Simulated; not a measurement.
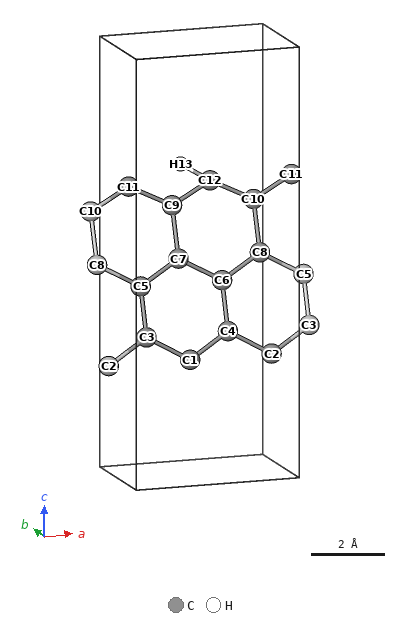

**Figure 1.** The input geometry (ball-and-stick view of the cell of the calculation, with the vacuum cut short, seen slightly off an axis; neighbours outside the cell are drawn fainter; atoms are numbered from 1 in the order of the input). An atom can appear more than once, as a periodic image. Near neighbours in the periodic cell (some may lie outside the picture): C has 2 C at 1.37 to 1.42 Å; C has 3 C at 1.37 to 1.49 Å; C has 2 C at 1.37 Å and 1 H at 1.12 Å; H has 1 C at 1.12 Å.

**C$_{12}$H: geometry relaxation (part 1 of 3)**

The run: geometry relaxation of C$_{12}$H (slab, 13 atoms in the cell). Method and program: DFT PBEsol, scalar-relativistic, plane waves, PAW, PAW set soft_1, spin-polarised.

The structure derives from an entry of the Crystallography Open Database. The input holds or restrains some coordinates. Forces given for the steps count only the free coordinates. Figures and captions count atoms from 1; the log counts them from 0 in places.

### Input file
```yaml
crystal:
  lattice:
    - [4.9173188109, 0.0, 0.0]
    - [0.6146780514, 3.8391258797, 0.0]
    - [0.0, 0.0, 20.2108743161]
  atoms:
    - { symbol: C, position: [0.3590054871, 0.1281660241, 0.1979132588] }
    - { symbol: C, position: [0.8590054871, 0.1281660241, 0.1979132588] }
    - { symbol: C, position: [0.1025532572, 0.1794433159, 0.2316595767] }
    - { symbol: C, position: [0.6025532572, 0.1794433159, 0.2316595767] }
    - { symbol: C, position: [0.0897848593, 0.2819706941, 0.2991343083] }
    - { symbol: C, position: [0.5897848593, 0.2819706941, 0.2991343083] }
    - { symbol: C, position: [0.3334002075, 0.3331078549, 0.3318096857] }
    - { symbol: C, position: [0.8334002075, 0.3331078549, 0.3318096857] }
    - { symbol: C, position: [0.3193211503, 0.4460785665, 0.4022878746] }
    - { symbol: C, position: [0.8193211503, 0.4460785665, 0.4022878746] }
    - { symbol: C, position: [0.0634071465, 0.4935789343, 0.4309993808] }
    - { symbol: C, position: [0.5634071465, 0.4935789343, 0.4309993808] }
    - { symbol: H, position: [0.4384071465, 0.7435789343, 0.4477899973], spin: 1.0 }
basis:
  ecutwfc: 420
kpoints:
  mp_grid: { grid: [6, 7, 1] }
hamiltonian:
  xc: pbesol
  pseudopotentials: { kind: paw, paw: { folder: soft_1 } }
scf:
  occupations: { method: gaussian, width: 0.05 }
output:
  forces: true
  eigenvalues: true
  populations: true
  write_density: true
  write_potential: true
  elf: true
  volumetric_format: npy
magnetization:
  spin_polarized: true
relax:
  adjacent_minimum: "off"
  f_tol: 0.025
  max_steps: 16
  constraints:
    - { sites: [0, 1, 2, 3, 4, 5, 6, 7, 8, 9, 10, 11] }
    - { sites: [12], fix: xy }
efield:
  axis: 3
  dipole_correction: true
  ramp_width: 0.04
```

Launch command:
```bash
dft run input.yaml --threads 2 --pin off --max-ram 6144MiB --backend cpu --events-out ev --progress --plain --runs-dir out
```

### The program's output
```
Warning: [file] the record states the generating functional pbe (its physics header spells it `PBE`), which answers neither for hamiltonian.xc's functional nor for the pbesol family's — results may be inconsistent (PPs are generated against a specific XC)
Warning: [file] the record states the generating functional pbe (its physics header spells it `PBE`), which answers neither for hamiltonian.xc's functional nor for the pbesol family's — results may be inconsistent (PPs are generated against a specific XC)
Engine: dft, x86_64-unknown-linux-gnu
Pseudopotentials: kind: paw
Pseudopotential: C, paw, valence charge 4, recommended cutoff 420 eV (normal), [file]
Pseudopotential: H, paw, valence charge 1, recommended cutoff 420 eV (normal), [file]
Functional definition: PBEsol
  exchange = pbesol_x
  correlation = pbesol_c
Crystal: 13 atoms, lattice volume = 381.545 Å³
Basis set: ecut = 420 eV, 7491 PW (Γ), exchange–correlation on 72×54×288 points (8 copies of the dense FFT grid, shifted against one another)
Bands: 38, of which v1, the nominal top of the filled ones, is band 25 counted from 1 (24 counted from 0)
Symmetry: 1 space group operations
k-points: 22 of 42 (time reversal used)
Non-local potential: C, projectors of the file, l = 0: 2, l = 1: 2, l = 2: 1
Non-local potential: H, projectors of the file, l = 0: 2, l = 1: 1
PAW form: soft (Blöchl's): semilocal exchange-correlation on the pseudo side does not see the compensation charge
PAW frozen core: C, regenerated for the run's functional, and the local potential with it (the file was generated under x = pbe(κ = 0.804, μ = 0.2195149727645171), c = pbe(β = 0.06672455060314922))
PAW one-centre angular grid: C, 110 points (default); XC on 64 Gauss nodes
PAW one-centre angular grid: H, 110 points (default); XC on 64 Gauss nodes
Initial density: superposition of atomic densities (neutral atoms: chi_scale 0, normalization atom)
Starting moments: Σ|m| = 1 μB on 1 of 13 sites
Initial wavefunctions: pseudopotential atomic-orbital guess
Functional: x = pbesol(κ = 0.804, μ = 0.12345679012345678), c = pbesol(β = 0.046)
SCF iter   1: F=—  HF=-2969.710466 eV  |F-HF|=—  |Δ(HF+E_count)|=         —  Δρ=3.62e-2 (↑3.45e-2 ↓3.62e-2)  dr2=1.74e1  dr2_m=3.14e-1  M=0.097 μB ∫|m|=0.309 μB  β_m=0.30  ethr=3.10e-3  p=-0.000 e·Å  D=-1.54e-7 V/Å  ΔV_dip=0.00 eV  dr2_dipole=5.82e-1  V_vac-E_F(+/−)=8.63/8.63 eV  ⟨swp⟩=8.0  Hψ=9363  notcnv=0  defer=100
efield: sawtooth ramp at fractional position 0.8029 (placed from the atoms, in the widest stretch of the axis that holds none; the zero of the levels goes with the place), width 0.0400; the density the first Hamiltonian is built on has a dipole p = -0.000 e·Å; the dipole correction subtracts the counter field D = -1.54e-7 V/Å, which shifts the + side's vacuum level by +0.00 eV against the − side's; the planar-averaged density in the ramp window peaks in size at 5.7e-7 e/Å³
preconditioner: auto → LDOS  [metal: Δε(μ)=0.009 eV  Ē_g=14.701 eV  σ=0.050 eV  W_gap=0.10  n_scr=46 (ndim 8)  ℏωp=13.3 eV  f_vac=0.600  D(μ)=8.69/eV (n_scr^D=58)]
spin=Collinear: LDOS preconditioning applied to the charge; magnetization (m = ρ↑ − ρ↓) channel mixes plain (no charge-response kernel on spin).
SCF iter   2: F=—  HF=-2966.256839 eV  |F-HF|=—  |Δ(HF+E_count)|=    3.45e0  Δρ=2.46e-2 (↑2.29e-2 ↓2.46e-2)  dr2=8.42e0  dr2_m=1.87e-1  M=0.148 μB ∫|m|=0.408 μB  β_m=0.30  ethr=3.10e-3  p=0.043 e·Å  D=2.06e-2 V/Å  ΔV_dip=-0.42 eV  dr2_dipole=4.16e-1  V_vac-E_F(+/−)=7.99/8.41 eV  ⟨swp⟩=2.3  Hψ=3350  notcnv=0  defer=327  κ⁻¹=1.0e0(r=1)
SCF iter   3: F=—  HF=-2963.666430 eV  |F-HF|=—  |Δ(HF+E_count)|=    2.59e0  Δρ=8.77e-3 (↑8.36e-3 ↓8.77e-3)  dr2=1.45e0  dr2_m=1.20e-1  M=0.228 μB ∫|m|=0.620 μB  β_m=0.30  ethr=3.10e-3  p=0.127 e·Å  D=6.01e-2 V/Å  ΔV_dip=-1.21 eV  dr2_dipole=6.03e-2  V_vac-E_F(+/−)=6.69/7.91 eV  ⟨swp⟩=3.4  Hψ=3047  notcnv=0  defer=326  κ⁻¹=3.4e-2(r=2)
SCF iter   4: F=—  HF=-2963.751177 eV  |F-HF|=—  |Δ(HF+E_count)|=   8.47e-2  Δρ=7.96e-3 (↑7.86e-3 ↓7.96e-3)  dr2=1.17e0  dr2_m=1.19e-1  M=0.208 μB ∫|m|=0.983 μB  β_m=0.30  ethr=2.95e-3  p=0.125 e·Å  D=5.92e-2 V/Å  ΔV_dip=-1.20 eV  dr2_dipole=3.92e-2  V_vac-E_F(+/−)=6.63/7.83 eV  ⟨swp⟩=1.8  Hψ=2066  notcnv=0  defer=307  κ⁻¹=1.9e-3(r=3)
SCF iter   5: F=—  HF=-2963.763055 eV  |F-HF|=—  |Δ(HF+E_count)|=   1.19e-2  Δρ=7.80e-3 (↑7.80e-3 ↓7.58e-3)  dr2=3.77e-1  dr2_m=1.62e-1  M=0.076 μB ∫|m|=1.456 μB  β_m=0.30  ethr=2.39e-3  p=0.121 e·Å  D=5.76e-2 V/Å  ΔV_dip=-1.16 eV  dr2_dipole=5.01e-3  V_vac-E_F(+/−)=6.08/7.24 eV  ⟨swp⟩=2.8  Hψ=2164  notcnv=0  defer=309  κ⁻¹=5.5e-4(r=4)
SCF iter   6: F=—  HF=-2963.830811 eV  |F-HF|=—  |Δ(HF+E_count)|=   6.78e-2  Δρ=8.97e-3 (↑8.97e-3 ↓8.09e-3)  dr2=2.82e-1  dr2_m=2.13e-1  M=-0.015 μB ∫|m|=1.957 μB  β_m=0.30  ethr=7.69e-4  p=0.124 e·Å  D=5.89e-2 V/Å  ΔV_dip=-1.19 eV  dr2_dipole=8.47e-5  V_vac-E_F(+/−)=5.83/7.02 eV  ⟨swp⟩=1.7  Hψ=2077  notcnv=0  defer=323  κ⁻¹=5.5e-4(r=5)
SCF iter   7: F=—  HF=-2963.903912 eV  |F-HF|=—  |Δ(HF+E_count)|=   7.31e-2  Δρ=8.69e-3 (↑8.69e-3 ↓6.87e-3)  dr2=1.35e-1  dr2_m=1.87e-1  M=-0.031 μB ∫|m|=2.260 μB  β_m=0.30  ethr=5.76e-4  p=0.118 e·Å  D=5.58e-2 V/Å  ΔV_dip=-1.13 eV  dr2_dipole=1.45e-2  V_vac-E_F(+/−)=5.45/6.58 eV  ⟨swp⟩=2.6  Hψ=1843  notcnv=0  defer=324
Mixer restart at iter 7: flushing history
spin-set hold released at iteration 7 (site moments contracting): the magnetisation degrees of freedom join the quasi-Newton model from the next iteration; the mixer history was flushed
SCF iter   8: F=—  HF=-2964.026257 eV  |F-HF|=—  |Δ(HF+E_count)|=   1.22e-1  Δρ=8.47e-3 (↑8.47e-3 ↓6.26e-3)  dr2=2.17e-1  dr2_m=1.67e-1  M=-0.129 μB ∫|m|=2.524 μB  β_m=0.65  ethr=2.76e-4  p=0.114 e·Å  D=5.39e-2 V/Å  ΔV_dip=-1.09 eV  dr2_dipole=3.66e-2  V_vac-E_F(+/−)=5.39/6.48 eV  ⟨swp⟩=2.2  Hψ=2204  notcnv=0  defer=325
density mixer auto → msr1: a metal under ldos (density of states about μ 1.02 of a free-electron gas's, 46 screened modes)
SCF iter   9: F=—  HF=-2964.225990 eV  |F-HF|=—  |Δ(HF+E_count)|=   2.00e-1  Δρ=9.18e-3 (↑9.18e-3 ↓4.53e-3)  dr2=8.50e-1  dr2_m=1.31e-1  M=-0.535 μB ∫|m|=2.919 μB  β_m=0.69  ethr=2.76e-4  p=0.108 e·Å  D=5.12e-2 V/Å  ΔV_dip=-1.03 eV  dr2_dipole=2.39e-1  V_vac-E_F(+/−)=5.26/6.29 eV  ⟨swp⟩=2.8  Hψ=2359  notcnv=0  defer=325  recentre
SCF iter  10: F=—  HF=-2964.324992 eV  |F-HF|=—  |Δ(HF+E_count)|=   9.90e-2  Δρ=1.01e-2 (↑1.01e-2 ↓4.40e-3)  dr2=1.33e0  dr2_m=1.34e-1  M=-0.779 μB ∫|m|=3.217 μB  β_m=0.21  ethr=2.76e-4  p=0.115 e·Å  D=5.47e-2 V/Å  ΔV_dip=-1.11 eV  dr2_dipole=4.07e-1  V_vac-E_F(+/−)=5.10/6.21 eV  ⟨swp⟩=2.1  Hψ=2293  notcnv=0  defer=347
SCF iter  11: F=—  HF=-2964.453345 eV  |F-HF|=—  |Δ(HF+E_count)|=   1.28e-1  Δρ=9.44e-3 (↑9.44e-3 ↓5.03e-3)  dr2=1.65e0  dr2_m=1.10e-1  M=-1.000 μB ∫|m|=3.617 μB  β_m=0.96  ethr=2.76e-4  p=0.123 e·Å  D=5.85e-2 V/Å  ΔV_dip=-1.18 eV  dr2_dipole=5.25e-1  V_vac-E_F(+/−)=4.91/6.09 eV  ⟨swp⟩=3.5  Hψ=2544  notcnv=0  defer=346
SCF iter  12: F=—  HF=-2964.490269 eV  |F-HF|=—  |Δ(HF+E_count)|=   3.69e-2  Δρ=6.53e-3 (↑6.53e-3 ↓5.29e-3)  dr2=1.41e0  dr2_m=6.58e-2  M=-1.000 μB ∫|m|=3.885 μB  β_m=0.93  ethr=2.76e-4  p=0.107 e·Å  D=5.06e-2 V/Å  ΔV_dip=-1.02 eV  dr2_dipole=4.70e-1  V_vac-E_F(+/−)=4.71/5.74 eV  ⟨swp⟩=3.1  Hψ=3130  notcnv=0  defer=375
SCF iter  13: F=—  HF=-2964.498766 eV  |F-HF|=—  |Δ(HF+E_count)|=   8.50e-3  Δρ=7.28e-3 (↑7.28e-3 ↓4.98e-3)  dr2=1.89e0  dr2_m=7.13e-2  M=-1.000 μB ∫|m|=3.822 μB  β_m=0.97  ethr=2.76e-4  p=0.123 e·Å  D=5.83e-2 V/Å  ΔV_dip=-1.18 eV  dr2_dipole=6.68e-1  V_vac-E_F(+/−)=4.73/5.91 eV  ⟨swp⟩=2.2  Hψ=2257  notcnv=0  defer=374
SCF iter  14: F=—  HF=-2964.488954 eV  |F-HF|=—  |Δ(HF+E_count)|=   9.81e-3  Δρ=6.91e-3 (↑6.91e-3 ↓3.98e-3)  dr2=1.45e0  dr2_m=5.90e-2  M=-1.000 μB ∫|m|=3.837 μB  β_m=0.65  ethr=2.76e-4  p=0.114 e·Å  D=5.43e-2 V/Å  ΔV_dip=-1.10 eV  dr2_dipole=5.15e-1  V_vac-E_F(+/−)=4.76/5.86 eV  ⟨swp⟩=2.3  Hψ=1753  notcnv=0  defer=336
SCF iter  15: F=—  HF=-2964.492539 eV  |F-HF|=—  |Δ(HF+E_count)|=   3.58e-3  Δρ=4.47e-3 (↑4.47e-3 ↓2.74e-3)  dr2=7.12e-1  dr2_m=2.64e-2  M=-1.000 μB ∫|m|=4.013 μB  β_m=0.89  ethr=2.76e-4  p=0.087 e·Å  D=4.15e-2 V/Å  ΔV_dip=-0.84 eV  dr2_dipole=2.57e-1  V_vac-E_F(+/−)=4.76/5.60 eV  ⟨swp⟩=2.3  Hψ=1799  notcnv=0  defer=336
SCF iter  16: F=—  HF=-2964.501786 eV  |F-HF|=—  |Δ(HF+E_count)|=   9.25e-3  Δρ=1.24e-3 (↑1.24e-3 ↓1.14e-3)  dr2=5.62e-2  dr2_m=2.76e-3  M=-1.000 μB ∫|m|=4.302 μB  β_m=0.94  ethr=2.76e-4  p=0.038 e·Å  D=1.82e-2 V/Å  ΔV_dip=-0.37 eV  dr2_dipole=2.13e-2  V_vac-E_F(+/−)=4.91/5.27 eV  ⟨swp⟩=2.9  Hψ=2525  notcnv=0  defer=368
SCF iter  17: F=—  HF=-2964.497066 eV  |F-HF|=—  |Δ(HF+E_count)|=   4.72e-3  Δρ=1.88e-3 (↑1.88e-3 ↓1.12e-3)  dr2=4.85e-2  dr2_m=5.69e-3  M=-1.000 μB ∫|m|=4.309 μB  β_m=0.79  ethr=1.15e-4  p=0.024 e·Å  D=1.14e-2 V/Å  ΔV_dip=-0.23 eV  dr2_dipole=1.34e-2  V_vac-E_F(+/−)=5.05/5.28 eV  ⟨swp⟩=2.8  Hψ=2503  notcnv=0  defer=371
SCF iter  18: F=—  HF=-2964.502245 eV  |F-HF|=—  |Δ(HF+E_count)|=   5.18e-3  Δρ=1.08e-3 (↑3.58e-4 ↓1.08e-3)  dr2=1.92e-2  dr2_m=1.07e-3  M=-1.000 μB ∫|m|=4.443 μB  β_m=0.66  ethr=9.91e-5  p=0.006 e·Å  D=2.91e-3 V/Å  ΔV_dip=-0.06 eV  dr2_dipole=5.60e-3  V_vac-E_F(+/−)=5.07/5.13 eV  ⟨swp⟩=3.0  Hψ=2520  notcnv=0  defer=371
SCF iter  19: F=—  HF=-2964.501824 eV  |F-HF|=—  |Δ(HF+E_count)|=   4.21e-4  Δρ=5.50e-4 (↑1.37e-4 ↓5.50e-4)  dr2=7.66e-3  dr2_m=2.61e-4  M=-1.000 μB ∫|m|=4.415 μB  β_m=0.83  ethr=3.92e-5  p=0.003 e·Å  D=1.51e-3 V/Å  ΔV_dip=-0.03 eV  dr2_dipole=2.46e-3  V_vac-E_F(+/−)=5.10/5.13 eV  ⟨swp⟩=1.1  Hψ=1672  notcnv=0  defer=374
SCF iter  20: F=—  HF=-2964.501280 eV  |F-HF|=—  |Δ(HF+E_count)|=   5.44e-4  Δρ=2.87e-4 (↑1.95e-4 ↓2.87e-4)  dr2=1.69e-3  dr2_m=6.36e-5  M=-1.000 μB ∫|m|=4.408 μB  β_m=0.75  ethr=1.56e-5  p=-0.002 e·Å  D=-7.52e-4 V/Å  ΔV_dip=0.02 eV  dr2_dipole=4.25e-4  V_vac-E_F(+/−)=5.13/5.11 eV  ⟨swp⟩=1.0  Hψ=1329  notcnv=0  defer=374
SCF iter  21: F=—  HF=-2964.501133 eV  |F-HF|=—  |Δ(HF+E_count)|=   1.47e-4  Δρ=7.74e-5 (↑3.19e-5 ↓7.74e-5)  dr2=3.73e-5  dr2_m=6.79e-6  M=-1.000 μB ∫|m|=4.399 μB  β_m=0.78  ethr=3.46e-6  p=-0.005 e·Å  D=-2.43e-3 V/Å  ΔV_dip=0.05 eV  dr2_dipole=8.03e-6  V_vac-E_F(+/−)=5.15/5.10 eV  ⟨swp⟩=2.5  Hψ=2296  notcnv=0  defer=374
SCF iter  22: F=—  HF=-2964.501148 eV  |F-HF|=—  |Δ(HF+E_count)|=   1.45e-5  Δρ=3.91e-5 (↑2.05e-5 ↓3.91e-5)  dr2=4.38e-5  dr2_m=1.51e-6  M=-1.000 μB ∫|m|=4.402 μB  β_m=0.78  ethr=7.60e-8  p=-0.005 e·Å  D=-2.36e-3 V/Å  ΔV_dip=0.05 eV  dr2_dipole=1.24e-5  V_vac-E_F(+/−)=5.15/5.10 eV  ⟨swp⟩=2.1  Hψ=2336  notcnv=0  defer=374
SCF iter  23: F=-2964.501136 eV  HF=-2964.501145 eV  |F-HF|=8.63e-6  |Δ(HF+E_count)|=   2.87e-6  Δρ=1.80e-5 (↑6.64e-6 ↓1.80e-5)  dr2=7.30e-6  dr2_m=3.39e-7  M=-1.000 μB ∫|m|=4.403 μB  ethr=3.19e-8  p=-0.005 e·Å  D=-2.18e-3 V/Å  ΔV_dip=0.04 eV  dr2_dipole=2.17e-6  V_vac-E_F(+/−)=5.15/5.10 eV  ⟨swp⟩=28.2  Hψ=20773  notcnv=0
SCF 1 converged in 23 iterations: F = -2964.501136 eV  dr2 = 7.30e-6
  greatest PAW one-centre occupation: 0.723 electrons in one spin orbital (limit 2), on the C atom at site 0 (counted from 0), in its partial waves of l = 0
relax step   1: F+E_penalty+E_count = -2964.50113622 eV  Δ(F+E_penalty+E_count) = +0.000e0 eV  max|allowed force component| = 2.402e0 eV/Å  Δτ_max = 0.0000 Å  (23 SCF iters, dr2 threshold 1.56e-5 eV, accepted)
Initial density: handed on by an earlier stage of this run
Starting moments: Σ|m| = 1 μB on 1 of 13 sites; this step starts from the density that it was given
Initial wavefunctions: those handed on with the density
iter 1 solved again at ethr=1.39e-4 eV; its pass at ethr=3.10e-3 eV (dr2=6.79e-2 eV) is discarded
```

Timing: the PBEsol relaxation behind this (13 atoms in its input) took 89 s of wall time on 2 threads of Intel Xeon 6975P-C (Granite Rapids), with a peak memory of 0.9 GiB. The host was shared, so the time is rough. The program was a development build.
